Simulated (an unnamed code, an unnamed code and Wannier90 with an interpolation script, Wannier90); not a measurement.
# PbClF (Matlockite): what limits a Wannier interpolation of GW

How do the Wannier model and the GW settings move the interpolated bands of PbClF (Matlockite)?

Method: maximally localised Wannier functions from the overlaps of LDA states (plane waves, PAW), in Wannier90 4.0.3.

### 1. The starting structure

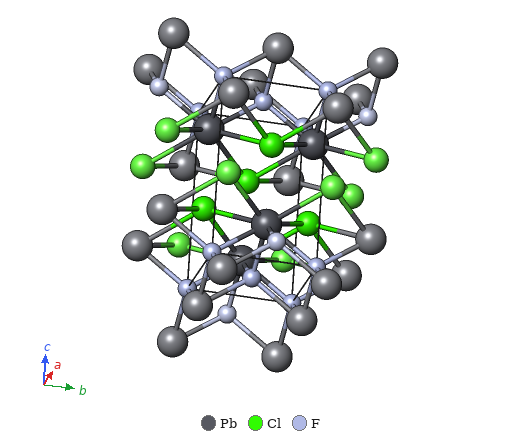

The cell as given, from a free direction (lead dark grey, chlorine green, fluorine light blue). Some periodic images of atoms are drawn too.

As a file:

```cif
data_structure
_symmetry_space_group_name_H-M 'P4/nmm:1'
_symmetry_Int_Tables_number 129
_cell_length_a 4.1060
_cell_length_b 4.1060
_cell_length_c 7.2300
_cell_angle_alpha 90.000
_cell_angle_beta 90.000
_cell_angle_gamma 90.000
_cell_volume 121.89
loop_
_atom_site_label
_atom_site_type_symbol
_atom_site_symmetry_multiplicity
_atom_site_Wyckoff_symbol
_atom_site_fract_x
_atom_site_fract_y
_atom_site_fract_z
_atom_site_occupancy
Pb1 Pb 2 c 0.00000 0.50000 0.20000 1
Cl1 Cl 2 c 0.00000 0.50000 0.65000 1
F1 F 2 a 0.00000 0.00000 0.00000 1
```

The cell and positions come from the Crystallography Open Database and are kept as given unless a step says otherwise. Spin-orbit coupling is left out unless a step names it.

### 2. Wannier model on 8×8×4, by Wannier90

Localised functions give a small Hamiltonian that interpolates between mesh points at no cost.

w.win reads:

```
num_iter = 1200
conv_tol = 1.0e-8
conv_window = 5
dis_num_iter = 4000
dis_conv_tol = 1.0e-8
dis_mix_ratio = 0.7
write_hr = true
use_ws_distance = false
num_print_cycles = 50
! dft wannier90 interface
! projections by site (counted from 0) and shell: 2 3P, 3 3P, 4 2P, 5 2P, 0 6P, 1 6P
! states of the run's bands (counted from 1): 1-35
num_bands = 35
num_wann  = 18
dis_win_min = 0.83
dis_win_max = 13.89
dis_froz_min = 0.83
dis_froz_max = 10.89
guiding_centres = true

begin unit_cell_cart
Ang
                    4.106                      0.0                      0.0
                      0.0                    4.106                      0.0
                      0.0                      0.0                     7.23
end unit_cell_cart

begin atoms_frac
Pb                       0.0                      0.5                      0.2
Pb                       0.5                      0.0                      0.8
Cl                       0.0                      0.5                     0.65
Cl                       0.5                      0.0                     0.35
F                        0.0                      0.0                      0.0
F                        0.5                      0.5                      0.0
end atoms_frac

mp_grid = 8 8 4

[... the mesh's points ...]
```

Command:

```sh
$ OMP_NUM_THREADS=1 mpirun -n 4 wannier90.x w > wannier90.x.log
```

Numbers of over 12 decimals in the logs are rounded to 6 here.

Log:

```text
TEM
                                    ------

                              Lattice Vectors (Ang)
                    a_1     4.106000   0.000000   0.000000
                    a_2     0.000000   4.106000   0.000000
                    a_3     0.000000   0.000000   7.230000

                   Unit Cell Volume:     121.89228  (Ang^3)

                        Reciprocal-Space Vectors (Ang^-1)
                    b_1     1.530245   0.000000   0.000000
                    b_2     0.000000   1.530245   0.000000
                    b_3     0.000000   0.000000   0.869044

 *----------------------------------------------------------------------------*
 |   Site       Fractional Coordinate          Cartesian Coordinate (Ang)     |
 +----------------------------------------------------------------------------+
 | pb   1   0.00000   0.50000   0.20000   |    0.00000   2.05300   1.44600    |
 | pb   2   0.50000   0.00000   0.80000   |    2.05300   0.00000   5.78400    |
 | cl   1   0.00000   0.50000   0.65000   |    0.00000   2.05300   4.69950    |
 | cl   2   0.50000   0.00000   0.35000   |    2.05300   0.00000   2.53050    |
 | f    1   0.00000   0.00000   0.00000   |    0.00000   0.00000   0.00000    |
 | f    2   0.50000   0.50000   0.00000   |    2.05300   2.05300   0.00000    |
 *----------------------------------------------------------------------------*
                                ------------
                                K-POINT GRID
                                ------------

             Grid size =  8 x  8 x  4      Total points =  256

 *---------------------------------- MAIN ------------------------------------*
 |  Number of Wannier Functions               :                18             |
 |  Number of Objective Wannier Functions     :                18             |
 |  Number of input Bloch states              :                35             |
 |  Output verbosity (1=low, 5=high)          :                 1             |
 |  Timing Level (1=low, 5=high)              :                 1             |
 |  Optimisation (0=memory, 3=speed)          :                 3             |
 |  Length Unit                               :               Ang             |
 |  Post-processing setup (write *.nnkp)      :                 F             |
 |  Using Gamma-only branch of algorithms     :                 F             |
 *----------------------------------------------------------------------------*
 *------------------------------- WANNIERISE ---------------------------------*
 |  Total number of iterations                :              1200             |
 |  Number of CG steps before reset           :                 5             |
 |  Trial step length for line search         :             2.000             |
 |  Convergence tolerence                     :         0.100E-07             |
[...]
Final Omega_I    32.11244146 (Ang^2)

 +----------------------------------------------------------------------------+

 Writing checkpoint file w.chk... done

 *------------------------------- WANNIERISE ---------------------------------*
 +--------------------------------------------------------------------+<-- CONV
 | Iter  Delta Spread     RMS Gradient      Spread (Ang^2)      Time  |<-- CONV
 +--------------------------------------------------------------------+<-- CONV

 ------------------------------------------------------------------------------
 Initial State
  WF centre and spread    1  ( -0.000000,  2.053000,  4.719874 )     1.49869319
  WF centre and spread    2  (  0.000000,  2.053000,  4.698513 )     1.46782371
  WF centre and spread    3  ( -0.000000,  2.053000,  4.698513 )     1.46782371
[...]
Sum of centres and spreads ( 18.477000, 18.477000, 43.380000 )    34.40376170

      0     0.344E+02     0.0000000000       34.4037616969       0.31  <-- CONV
        O_D=      0.0844329 O_OD=      2.2068873 O_TOT=     34.4037617 <-- SPRD
 ------------------------------------------------------------------------------
 Cycle:      1
[...]
Sum of centres and spreads ( 18.477000, 18.477000, 43.380000 )    34.14018360

      1    -0.264E+00     0.3828620993       34.1401835975       0.34  <-- CONV
        O_D=      0.0753051 O_OD=      1.9524370 O_TOT=     34.1401836 <-- SPRD
 Delta: O_D= -0.9127828E-02 O_OD= -0.2544503E+00 O_TOT= -0.2635781E+00 <-- DLTA
 ------------------------------------------------------------------------------

             <<<     Delta < 1.000E-08  over  5 iterations     >>>
             <<< Wannierisation convergence criteria satisfied >>>

 Final State
[...]
WF centre and spread   17  (  2.053000, -0.000000,  5.611255 )     3.04925363
  WF centre and spread   18  (  2.053000,  0.000000,  5.611255 )     3.04925363
  Sum of centres and spreads ( 18.477000, 18.477000, 43.380000 )    33.98332849

         Spreads (Ang^2)       Omega I      =    32.112441460
        ================       Omega D      =     0.068763772
                               Omega OD     =     1.802123260
    Final Spread (Ang^2)       Omega Total  =    33.983328491
 ------------------------------------------------------------------------------

 Writing checkpoint file w.chk... done

 *---------------------------------------------------------------------------*
 |                               PLOTTING                                    |
 *---------------------------------------------------------------------------*

 All done: wannier90 exiting
```

Numbers from this step:

| Property | Result |
| --- | --- |
| gauge-invariant spread | 32.11 Å² |
| diagonal spread | 0.06876 Å² |
| off-diagonal spread | 1.802 Å² |
| total spread | 33.98 Å² |
| disentanglement steps | 27 |
| r.m.s. interpolation error | 4.38e-4 eV |
| r.m.s. error near the gap | 5.82e-4 eV |

Near the gap the model misses directly solved bands by 0.6 meV r.m.s. and by 6 meV at most in the window tested. This tests the starting bands, not the corrections carried with them.

### 3. Wannier model on 8×8×4, by the program's own minimiser

This step: maximally localised Wannier functions, LDA, plane waves, PAW.

input.yaml reads:

```yaml
crystal:
  lattice:
    - [4.106, 0.0, 0.0]
    - [0.0, 4.106, 0.0]
    - [0.0, 0.0, 7.23]
  atoms:
    - { symbol: Pb, position: [0.0, 0.5, 0.2] }
    - { symbol: Pb, position: [0.5, 0.0, 0.8] }
    - { symbol: Cl, position: [0.0, 0.5, 0.65] }
    - { symbol: Cl, position: [0.5, 0.0, 0.35] }
    - { symbol: F, position: [0.0, 0.0, 0.0] }
    - { symbol: F, position: [0.5, 0.5, 0.0] }
kpoints:
  mp_grid: { grid: [4, 4, 2] }
hamiltonian:
  xc: lda
scf:
  occupations: { method: fixed }
  n_extra_bands: 64
output:
  wannier:
    kmesh: [8, 8, 4]
    projections:
      - { species: Cl, l: p, shell: 3 }
      - { species: F, l: p, shell: 2 }
      - { species: Pb, l: p, shell: 6 }
    minimise: true
    write_hr: true
    seedname: w
    conv_tol: 1.0e-06
    max_iter: 20000
    stability_check: false
    disentanglement:
      window: [0.83, 13.89]
      frozen_window: [0.83, 10.89]
      conv_tol: 1.0e-08
```

Command:

```sh
$ dft run input.yaml --threads 4 --pin off --max-ram 18432MiB --backend cpu --events-out ev --progress --plain --runs-dir out
```

Log:

```text
scf.n_extra_bands = 64 over 28 filled bands (N_el = 56.0): the run solves 92 bands
Engine: dft, aarch64-unknown-linux-gnu
Pseudopotentials: kind: paw
Pseudopotential: Pb, paw, valence charge 14, recommended cutoff 420 eV (normal), Pb.paw
Pseudopotential: Cl, paw, valence charge 7, recommended cutoff 420 eV (normal), Cl.paw
Pseudopotential: F, paw, valence charge 7, recommended cutoff 420 eV (normal), F.paw
Functional definition: SPW92
  exchange = slater_x
  correlation = pw_c
Crystal: 6 atoms, lattice volume = 121.892 Å³
Basis set: ecut = 420 eV, 2385 PW (Γ)
Bands: 92, of which v1, the nominal top of the filled ones, is band 28 counted from 1 (27 counted from 0)
Symmetry: 16 space group operations
Space group: P4/nmm (ITA 129), of the structure as read, at distance tolerance 5.0e-5 Å
k-points: 12 of 32
Non-local potential: Pb, projectors of the file, l = 0: 2, l = 1: 2, l = 2: 2, l = 3: 2
Non-local potential: Cl, projectors of the file, l = 0: 2, l = 1: 2, l = 2: 2
Non-local potential: F, projectors of the file, l = 0: 2, l = 1: 2, l = 2: 1
PAW form: soft (Blöchl's): semilocal exchange-correlation on the pseudo side does not see the compensation charge
PAW frozen core: Pb, regenerated for the run's functional, and the local potential with it (the file was generated under x = pbe(κ = 0.804, μ = 0.219515), c = pbe(β = 0.066725))
PAW frozen core: Cl, regenerated for the run's functional, and the local potential with it (the file was generated under x = pbe(κ = 0.804, μ = 0.219515), c = pbe(β = 0.066725))
[...]
SCF 1 converged in 7 iterations: F = -26885.402103 eV  dr2 = 7.12e-8
[...]
NSCF: frozen V_eff on 49 k-points
the Wannier pass solved 49 of the 256 points of its mesh, and has the states at the others by symmetry: states obtained by the crystal's operations at points that were solved too leave a residual of 5.55e-13 eV (read by the count's bands and the next), within 6.67e-6 eV
SCF converged after 7 iterations
Free energy (F): -26885.402103 eV
Harris-Foulkes:  -26885.402103 eV  (|F-HF|=1.26e-8)
Internal energy: -26885.402103 eV  (E = F + TS)
E sigma→0 (E₀):  -26885.402103 eV
Fermi energy:    5.393707 eV
--- Per-component energies (eV) ---
  E_band       = -212.643506
  E_kinetic    = 1302.296125
  E_local      = -4209.180950  (includes V_loc(G=0)·N_el)
  E_nonlocal   = 920.340968
  E_hartree    = 1637.709076
  E_xc         = -806.731011
  E_vxc        = -712.217004  (∫ρ·V_xc dr)
  E_paw        = -21822.177479  (= ΣΔE_a)
  E_vpaw       = -789.308510  (= ΣTr[D̂ρ^β])
  E_aug_tail   = 0.004305  (compensation charges beyond the density's cutoff)
  E_ewald      = -3908.115197
  E_core_change = 0.452060  (= ΣΔE_core)
  E_smearing   = -0.000000  (= −TS)
  E_closure    = 0.000000  (closes the sum)
  Σ components = -26885.402103   (vs F -26885.402103, Δ=0.00e0)
--- Band table (eV; the first three rows and the last of 12) ---
  k-point 0: bands = [... 24 lower, 3.9819, 4.4520, 4.4520, 5.0593, 9.4634, 10.5583, 11.7115, 11.7115, ... 60 higher]
  k-point 1: bands = [... 24 lower, 4.3365, 4.6507, 4.6507, 5.3937, 8.4915, 9.9967, 12.0503, 12.0503, ... 60 higher]
  k-point 2: bands = [... 24 lower, 4.4897, 4.5568, 5.0113, 5.1406, 9.9072, 10.6182, 10.6799, 11.1067, ... 60 higher]
  k-point 11: bands = [... 24 lower, 3.5619, 3.5619, 4.4061, 4.4061, 10.2999, 10.2999, 11.0734, 11.0734, ... 60 higher]
Wannier search: line search 1 of at most 20000: gauge-dependent spread (as the search counts it) 2.0277357 Å², largest recent change 2.6e-1 Å² against conv_tol 1.0e-6 Å², 0 stops escaped
```

It took 26 s on 4 threads; peak memory 1.3 GiB.

Numbers from this step:

```
gauge-invariant spread     : 32.11 Å²
diagonal spread            : 0.06877 Å²
off-diagonal spread        : 1.802 Å²
total spread               : 33.98 Å²
least projectability       : 0.4427
localisation steps         : 33
disentanglement steps      : 22
r.m.s. interpolation error : 4.39e-4 eV
r.m.s. error near the gap  : 5.84e-4 eV
```

Near the gap the model misses directly solved bands by 0.6 meV r.m.s. and by 6 meV at most in the window tested. This tests the starting bands, not the corrections carried with them.

Frozen up to 5.50 eV; above it the model need not follow the bands. Electronic bands along the path, in eV, zero at the valence-band top; v1 is the highest filled band, c1 the lowest empty one:

```csv
point,v4,v3,v2,v1,c1,c2,c3,c4
Γ,-1.41,-0.94,-0.94,-0.33,4.07,5.16,6.32,6.32
X,-0.88,-0.88,-0.15,-0.15,4.28,4.28,5.52,5.52
M,-1.10,-1.10,-0.53,-0.53,4.85,4.85,5.99,5.99
Γ,-1.41,-0.94,-0.94,-0.33,4.07,5.16,6.32,6.32
Z,-1.06,-0.74,-0.74,0.00,3.10,4.60,6.66,6.66
R,-0.84,-0.84,-0.18,-0.18,4.04,4.04,5.56,5.56
A,-1.83,-1.83,-0.99,-0.99,4.91,4.91,5.68,5.68
Z,-1.06,-0.74,-0.74,0.00,3.10,4.60,6.66,6.66
jump to X,-0.88,-0.88,-0.15,-0.15,4.28,4.28,5.52,5.52
R,-0.84,-0.84,-0.18,-0.18,4.04,4.04,5.56,5.56
jump to M,-1.10,-1.10,-0.53,-0.53,4.85,4.85,5.99,5.99
A,-1.83,-1.83,-0.99,-0.99,4.91,4.91,5.68,5.68
```

The same for Kohn-Sham, solved directly:

```csv
point,v4,v3,v2,v1,c1,c2,c3,c4
Γ,-1.41,-0.94,-0.94,-0.33,4.07,5.16,6.32,6.32
X,-0.88,-0.88,-0.15,-0.15,4.28,4.28,5.52,5.52
M,-1.10,-1.10,-0.53,-0.53,4.85,4.85,5.99,5.99
Γ,-1.41,-0.94,-0.94,-0.33,4.07,5.16,6.32,6.32
Z,-1.06,-0.74,-0.74,0.00,3.10,4.60,6.66,6.66
R,-0.84,-0.84,-0.18,-0.18,4.04,4.04,5.56,5.56
A,-1.83,-1.83,-0.99,-0.99,4.91,4.91,5.68,5.68
Z,-1.06,-0.74,-0.74,0.00,3.10,4.60,6.66,6.66
X,-0.88,-0.88,-0.15,-0.15,4.28,4.28,5.52,5.52
R,-0.84,-0.84,-0.18,-0.18,4.04,4.04,5.56,5.56
M,-1.10,-1.10,-0.53,-0.53,4.85,4.85,5.99,5.99
A,-1.83,-1.83,-0.99,-0.99,4.91,4.91,5.68,5.68
```

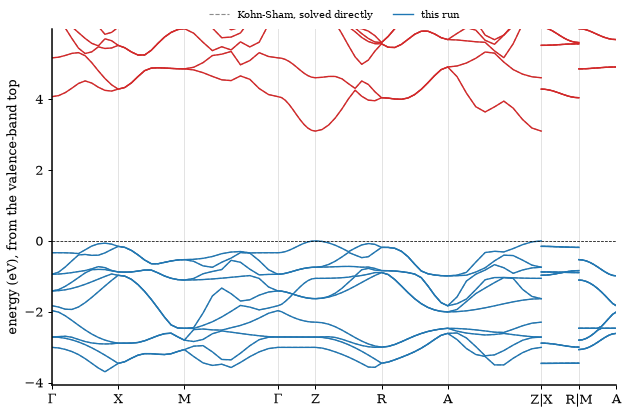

Electronic bands along the path; lines of filled and empty bands in two colours; dashed: Kohn-Sham, solved directly.

### 4. Wannier model on 4×4×2, by Wannier90

This step: maximally localised Wannier functions from the overlaps of LDA states (plane waves, PAW).

Edit w.win of step 2 so:

```diff
@@ -36,3 +36,3 @@
 
-mp_grid = 8 8 4
+mp_grid = 4 4 2
```

Command:

```sh
$ OMP_NUM_THREADS=1 mpirun -n 4 wannier90.x w > wannier90.x.log
```

Log:

```text
[banner, memory and clock lines left out]
TEM
                                    ------

                              Lattice Vectors (Ang)
                    a_1     4.106000   0.000000   0.000000
                    a_2     0.000000   4.106000   0.000000
                    a_3     0.000000   0.000000   7.230000

                   Unit Cell Volume:     121.89228  (Ang^3)

                        Reciprocal-Space Vectors (Ang^-1)
                    b_1     1.530245   0.000000   0.000000
                    b_2     0.000000   1.530245   0.000000
                    b_3     0.000000   0.000000   0.869044

 *----------------------------------------------------------------------------*
 |   Site       Fractional Coordinate          Cartesian Coordinate (Ang)     |
 +----------------------------------------------------------------------------+
 | pb   1   0.00000   0.50000   0.20000   |    0.00000   2.05300   1.44600    |
 | pb   2   0.50000   0.00000   0.80000   |    2.05300   0.00000   5.78400    |
 | cl   1   0.00000   0.50000   0.65000   |    0.00000   2.05300   4.69950    |
 | cl   2   0.50000   0.00000   0.35000   |    2.05300   0.00000   2.53050    |
 | f    1   0.00000   0.00000   0.00000   |    0.00000   0.00000   0.00000    |
 | f    2   0.50000   0.50000   0.00000   |    2.05300   2.05300   0.00000    |
 *----------------------------------------------------------------------------*
                                ------------
                                K-POINT GRID
                                ------------

             Grid size =  4 x  4 x  2      Total points =   32

 *---------------------------------- MAIN ------------------------------------*
 |  Number of Wannier Functions               :                18             |
[...]
Sum of centres and spreads ( 18.477000, 18.477000, 43.380000 )    31.42426248

      1    -0.229E+00     0.7546783335       31.4242624751       0.02  <-- CONV
        O_D=      0.0710926 O_OD=      1.8973106 O_TOT=     31.4242625 <-- SPRD
 Delta: O_D= -0.9493759E-03 O_OD= -0.2281817E+00 O_TOT= -0.2291310E+00 <-- DLTA

             <<<     Delta < 1.000E-08  over  5 iterations     >>>
             <<< Wannierisation convergence criteria satisfied >>>

 Final State
[...]
WF centre and spread   17  (  2.053000, -0.000000,  5.612526 )     2.78211685
  WF centre and spread   18  (  2.053000, -0.000000,  5.612526 )     2.78211685
  Sum of centres and spreads ( 18.477000, 18.477000, 43.380000 )    31.33568854

         Spreads (Ang^2)       Omega I      =    29.455859270
        ================       Omega D      =     0.068258208
                               Omega OD     =     1.811571058
    Final Spread (Ang^2)       Omega Total  =    31.335688535

 Writing checkpoint file w.chk... done

 *---------------------------------------------------------------------------*
 |                               PLOTTING                                    |
 *---------------------------------------------------------------------------*

 All done: wannier90 exiting
```

This step gave:

- gauge-invariant spread: 29.46 Å²
- diagonal spread: 0.06826 Å²
- off-diagonal spread: 1.812 Å²
- total spread: 31.34 Å²
- disentanglement steps: 3
- r.m.s. interpolation error: 0.007076 eV
- r.m.s. error near the gap: 0.009191 eV

Near the gap the model misses directly solved bands by 9.2 meV r.m.s. and by 68 meV at most in the window tested. This tests the starting bands, not the corrections carried with them.

Frozen up to 5.50 eV; above it the model need not follow the bands. Electronic bands along the path, in eV, zero at the valence-band top; v1 is the highest filled band, c1 the lowest empty one:

(Unchanged from step 3.)

The same for Kohn-Sham, solved directly:

(Unchanged from step 3.)

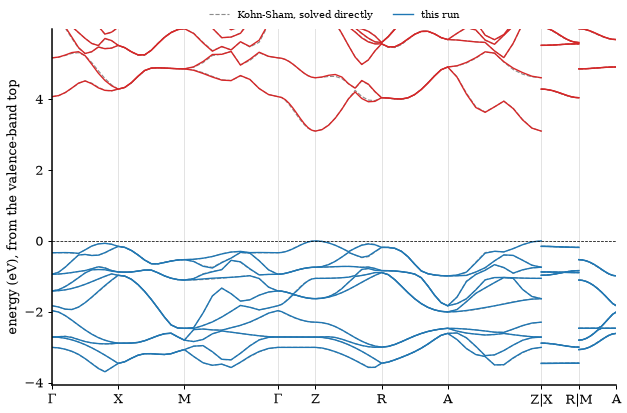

Electronic bands along the path; lines of filled and empty bands in two colours; dashed: Kohn-Sham, solved directly.

(Part 1 of 2 ends here.)

[Paths, hosts, dates, memory and timing lines, banners, echoed tables and standing remarks are left out of the program output.]

[Logs are printed without paths, hosts, clocks, repeated set-up lines and the standing remarks that a program may print on its own settings, such as how far it seeks lower states.]

[Runs of the session that timed out or met a known fault of the program may be left out.]

[Hosts, paths, dates, database ids (printed as entryN), source tags and the programs' standing remarks are cut or masked in the printed files.]
